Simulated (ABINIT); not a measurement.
Positron calculation of SnPt (part 1 of 2)

- system: SnPt (P6₃/mmc, 4 atoms in the cell)
- method: Kohn-Sham DFT of a periodic cell, LDA, JTH PAW LDA v2.0 sp, no spin polarisation (ABINIT 10.8.3)

The structure derives from an entry of the Crystallography Open Database.

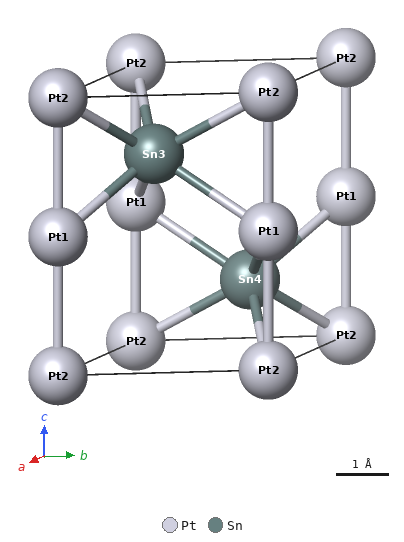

Figure 1. The structure as given in the input (ball-and-stick view of the cell of the calculation, seen slightly off an axis; atoms are numbered from 1 in the order of the input). An atom can appear more than once, as a periodic image. Near neighbours in the periodic cell (some may lie outside the picture): Pt has 2 Pt at 2.72 Å and 6 Sn at 2.73 Å; Sn has 6 Pt at 2.73 Å.

The input
```
ndtset 2

pp_dirpath "./"
pseudos "Pt.LDA_PW-JTH.xml, Sn.LDA_PW-JTH_sp.xml"

acell 7.7505227275 7.7505227276 10.281054981
rprim
     1.0000000000     0.0000000000     0.0000000000
    -0.5000000000     0.8660254038     0.0000000000
     0.0000000000     0.0000000000     1.0000000000
ntypat 2
znucl 78 50
natom 4
typat 1 1 2 2
xred
            0.0            0.0            1/2
            0.0            0.0            0.0
            2/3            1/3            3/4
            1/3            2/3            1/4

ecut 12.0
pawecutdg 24.0

ixc 7

nstep 80

iomode 3
prteig 0
prtebands 0
prtwf 0

kptopt1 1
ngkpt1 6 6 4
nshiftk1 1
shiftk1 0.0 0.0 0.0
nband1 18
occopt1 6
tsmear1 0.1 eV
tolvrs1 1.0e-10
prtden1 1

positron2 1
ixcpositron2 11
getden2 1
kptopt2 0
nkpt2 1
kpt2 0.0 0.0 0.0
nband2 1
occopt2 2
occ2 1.0
posocc2 1.0
toldfe2 1.0e-7
nline2 10
nnsclo2 2
optforces2 0
optstress2 0
prtden2 0
```

Machine: 1 thread of Arm Neoverse V2, 24 GiB of memory available, shared host.

Launch command:
```bash
abinit run.abi > log 2>&1
```

Log
```
.Version 10.8.3 of ABINIT
 DATASET    1 : space group P6_3/m m c (#194); Bravais hP (primitive hexag.)
================================================================================
 Values of the parameters that define the memory need for DATASET  1.
     intxc =       0    ionmov =       0      iscf =      17    lmnmax =      18
     lnmax =       6     mgfft =      36  mpssoang =       3    mqgrid =    3001
     natom =       4  nloc_mem =       2    nspden =       1   nspinor =       1
    nsppol =       1      nsym =      24    n1xccc =       1    ntypat =       2
    occopt =       6   xclevel =       1
       mpw =        1086          nfft =       26244          nkpt =          21
 PAW method is used; the additional fine FFT grid is defined by:
   mgfftf=        48    nfftf =     62208
================================================================================
================================================================================

 DATASET    2 : space group P6_3/m m c (#194); Bravais hP (primitive hexag.)
================================================================================
 Values of the parameters that define the memory need for DATASET  2.
     intxc =       0    ionmov =       0      iscf =      17    lmnmax =      18
     lnmax =       6     mgfft =      36  mpssoang =       3    mqgrid =    3001
     natom =       4  nloc_mem =       2    nspden =       1   nspinor =       1
    nsppol =       1      nsym =      24    n1xccc =       1    ntypat =       2
    occopt =       2   xclevel =       1
       mpw =         513          nfft =       26244          nkpt =           1
 PAW method is used; the additional fine FFT grid is defined by:
   mgfftf=        48    nfftf =     62208
================================================================================
================================================================================

--------------------------------------------------------------------------------
------------- Echo of variables that govern the present computation ------------
--------------------------------------------------------------------------------
 -outvars: echo values of preprocessed input variables --------
            acell      7.7505227275E+00  7.7505227276E+00  1.0281054981E+01 Bohr
              amu      1.95080000E+02  1.18710000E+02
             ecut      1.20000000E+01 Hartree
           getden1          0
           getden2          1
              ixc           7
      ixcpositron1          1
      ixcpositron2         11
           jdtset        1    2
           kptopt1          1
           kptopt2          0
         kptrlatt        6    0    0      0    6    0      0    0    4
          kptrlen1     4.11242199E+01
          kptrlen2     3.00000000E+01
            natom           4
            nband1         18
            nband2          1
           ndtset           2
            ngfft          27      27      36
          ngfftdg          36      36      48
             nkpt1         21
             nkpt2          1
            nline1          4
            nline2         10
           nnsclo1          0
           nnsclo2          2
            nstep          80
             nsym          24
           ntypat           2
           occopt1          6
           occopt2          2
        optforces1          2
        optforces2          0
        optstress1          1
        optstress2          0
        pawecutdg      2.40000000E+01 Hartree
         positron1          0
         positron2          1
           prtden1          1
           prtden2          0
        prtebands           0
           prteig           0
            prtwf           0
            rprim      1.0000000000E+00  0.0000000000E+00  0.0000000000E+00
                      -5.0000000000E-01  8.6602540380E-01  0.0000000000E+00
                       0.0000000000E+00  0.0000000000E+00  1.0000000000E+00
           shiftk1     0.00000000E+00  0.00000000E+00  0.00000000E+00
           shiftk2     5.00000000E-01  5.00000000E-01  5.00000000E-01
          spgroup         194
           toldfe1     0.00000000E+00 Hartree
           toldfe2     1.00000000E-07 Hartree
           tolvrs1     1.00000000E-10
           tolvrs2     0.00000000E+00
           tsmear1     3.67493222E-03 Hartree
           tsmear2     1.00000000E-02 Hartree
            typat      1  1  2  2
           useylm           1
           xangst      0.0000000000E+00  0.0000000000E+00  2.7202499981E+00
                       0.0000000000E+00  0.0000000000E+00  0.0000000000E+00
                       2.0506999986E+00  1.1839721963E+00  4.0803749972E+00
                      -1.7639616381E-11  2.3679443925E+00  1.3601249991E+00
            xcart      0.0000000000E+00  0.0000000000E+00  5.1405274905E+00
                       0.0000000000E+00  0.0000000000E+00  0.0000000000E+00
                       3.8752613637E+00  2.2373831916E+00  7.7107912357E+00
                      -3.3334043926E-11  4.4747663832E+00  2.5702637452E+00
             xred      0.0000000000E+00  0.0000000000E+00  5.0000000000E-01
                       0.0000000000E+00  0.0000000000E+00  0.0000000000E+00
                       6.6666666667E-01  3.3333333333E-01  7.5000000000E-01
                       3.3333333333E-01  6.6666666667E-01  2.5000000000E-01
            znucl       78.00000   50.00000

================================================================================

 chkinp: Checking input parameters for consistency, jdtset=   1.

 chkinp: Checking input parameters for consistency, jdtset=   2.

================================================================================
== DATASET  1 ==================================================================

--- !DatasetInfo
iteration_state: {dtset: 1, }
dimensions: {natom: 4, nkpt: 21, mband: 18, nsppol: 1, nspinor: 1, nspden: 1, mpw: 1086, }
cutoff_energies: {ecut:  12.0, pawecutdg:  24.0, }
electrons: {nelect:   2.80000000E+01, charge:   0.00000000E+00, occopt:   6.00000000E+00, tsmear:   3.67493222E-03, }
meta: {optdriver: 0, ionmov: 0, optcell: 0, iscf: 17, paral_kgb: 0, }
...

 Exchange-correlation functional for the present dataset will be:
  LDA: Perdew-Wang 92 LSD fit to Ceperley-Alder data - ixc=7
  J.P.Perdew and Y.Wang, PRB 45, 13244 (1992)

 Real(R)+Recip(G) space primitive vectors, cartesian coordinates (Bohr,Bohr^-1):
 R(1)=  7.7505227  0.0000000  0.0000000  G(1)=  0.1290236  0.0744918  0.0000000
 R(2)= -3.8752614  6.7121496  0.0000000  G(2)=  0.0000000  0.1489836  0.0000000
 R(3)=  0.0000000  0.0000000 10.2810550  G(3)=  0.0000000  0.0000000  0.0972663
 Unit cell volume ucvol=  5.3484791E+02 bohr^3
 Angles (23,13,12)=  9.00000000E+01  9.00000000E+01  1.20000000E+02 degrees

 Coarse grid specifications (used for wave-functions):

 getcut: wavevector=  0.0000  0.0000  0.0000  ngfft=  27  27  36
         ecut(hartree)=     12.000   => boxcut(ratio)=   2.15335

 Fine grid specifications (used for densities):

 getcut: wavevector=  0.0000  0.0000  0.0000  ngfft=  36  36  48
         ecut(hartree)=     24.000   => boxcut(ratio)=   2.10621

--- Pseudopotential description ------------------------------------------------
- pspini: atom type   1  psp file is ./Pt.LDA_PW-JTH.xml
 Pseudopotential format is: paw10
 basis_size (lnmax)=  6 (lmn_size= 18), orbitals=   0   0   1   1   2   2
 Spheres core radius: rc_sph= 2.51621648
 Shapefunction is SIN type: shapef(r)=[sin(pi*r/rshp)/(pi*r/rshp)]**2
 Radius for shape functions =  2.25451594
 Compensation charge density is not taken into account in XC energy/potential

- pspini: atom type   2  psp file is ./Sn.LDA_PW-JTH_sp.xml
 Pseudopotential format is: paw10
 basis_size (lnmax)=  5 (lmn_size= 13), orbitals=   0   0   1   1   2
 Spheres core radius: rc_sph= 2.70161971
 Shapefunction is SIN type: shapef(r)=[sin(pi*r/rshp)/(pi*r/rshp)]**2
 Radius for shape functions =  2.11181860
 Compensation charge density is not taken into account in XC energy/potential

   3.21524765E+03                                ecore*ucvol(ha*bohr**3)
--------------------------------------------------------------------------------

================================================================================

--- !BeginCycle
iteration_state: {dtset: 1, }
solver: {iscf: 17, nstep: 80, nline: 4, wfoptalg: 10, }
tolerances: {tolvrs: 1.00E-10, }
...

     iter   Etot(hartree)      deltaE(h)  residm     nres2
 ETOT  1  -61.649239952499    -6.165E+01 6.347E-02 9.793E+00
 ETOT  2  -61.930704670141    -2.815E-01 6.806E-03 9.036E+00
 ETOT  3  -61.802734669155     1.280E-01 1.697E-02 6.322E-01
 ETOT  4  -61.814398243708    -1.166E-02 3.269E-03 6.162E-02
 ETOT  5  -61.815334353661    -9.361E-04 1.301E-03 4.037E-02
 ETOT  6  -61.815157314843     1.770E-04 2.942E-04 1.650E-02
 ETOT  7  -61.815052227330     1.051E-04 6.353E-04 3.031E-03
 ETOT  8  -61.815057442842    -5.216E-06 1.592E-04 5.413E-05
 ETOT  9  -61.815059307055    -1.864E-06 3.665E-04 7.887E-05
 ETOT 10  -61.815058890510     4.165E-07 9.054E-05 1.670E-05
 ETOT 11  -61.815058877701     1.281E-08 2.002E-04 5.311E-06
 ETOT 12  -61.815058860143     1.756E-08 4.931E-05 2.279E-06
 ETOT 13  -61.815058846416     1.373E-08 1.046E-04 8.717E-08
 ETOT 14  -61.815058848665    -2.249E-09 2.586E-05 3.990E-09
 ETOT 15  -61.815058848731    -6.558E-11 5.409E-05 3.222E-10
 ETOT 16  -61.815058848747    -1.612E-11 1.336E-05 4.262E-11

 At SCF step   16       nres2   =  4.26E-11 < tolvrs=  1.00E-10 =>converged.

 Cartesian components of stress tensor (hartree/bohr^3)
  sigma(1 1)=  5.80248603E-05  sigma(3 2)=  0.00000000E+00
  sigma(2 2)=  5.80248596E-05  sigma(3 1)=  0.00000000E+00
  sigma(3 3)=  1.13636176E-04  sigma(2 1)=  8.41573683E-14

--- !ResultsGS
iteration_state: {dtset: 1, }
comment   : Summary of ground state results
lattice_vectors:
- [  7.7505227,   0.0000000,   0.0000000, ]
- [ -3.8752614,   6.7121496,   0.0000000, ]
- [  0.0000000,   0.0000000,  10.2810550, ]
lattice_lengths: [   7.75052,    7.75052,   10.28105, ]
lattice_angles: [ 90.000,  90.000, 120.000, ] # degrees, (23, 13, 12)
lattice_volume:   5.3484791E+02
convergence: {deltae: -1.612E-11, res2:  4.262E-11, residm:  1.336E-05, diffor: null, }
etotal    :  -6.18150588E+01
entropy   :   0.00000000E+00
fermie    :   1.89911816E-01
cartesian_stress_tensor: # hartree/bohr^3
- [  5.80248603E-05,   8.41573683E-14,   0.00000000E+00, ]
- [  8.41573683E-14,   5.80248596E-05,   0.00000000E+00, ]
- [  0.00000000E+00,   0.00000000E+00,   1.13636176E-04, ]
pressure_GPa:  -2.2525E+00
xred      :
- [  0.0000E+00,   0.0000E+00,   5.0000E-01, Pt]
- [  0.0000E+00,   0.0000E+00,   0.0000E+00, Pt]
- [  6.6667E-01,   3.3333E-01,   7.5000E-01, Sn]
- [  3.3333E-01,   6.6667E-01,   2.5000E-01, Sn]
cartesian_forces: # hartree/bohr
- [ -0.00000000E+00,  -0.00000000E+00,  -0.00000000E+00, ]
- [ -0.00000000E+00,  -0.00000000E+00,  -0.00000000E+00, ]
- [  2.77931729E-28,   3.20927917E-28,  -0.00000000E+00, ]
- [ -2.77931729E-28,  -3.20927917E-28,  -0.00000000E+00, ]
force_length_stats: {min:   0.00000000E+00, max:   4.24547728E-28, mean:   2.12273864E-28, }
...

 Integrated electronic density in atomic spheres:
 ------------------------------------------------
 Atom  Sphere_radius  Integrated_density
    1        2.51622          8.72542552
    2        2.51622          8.72542552
    3        2.70162          2.66114076
    4        2.70162          2.66114076

================================================================================

 ----iterations are completed or convergence reached----
```
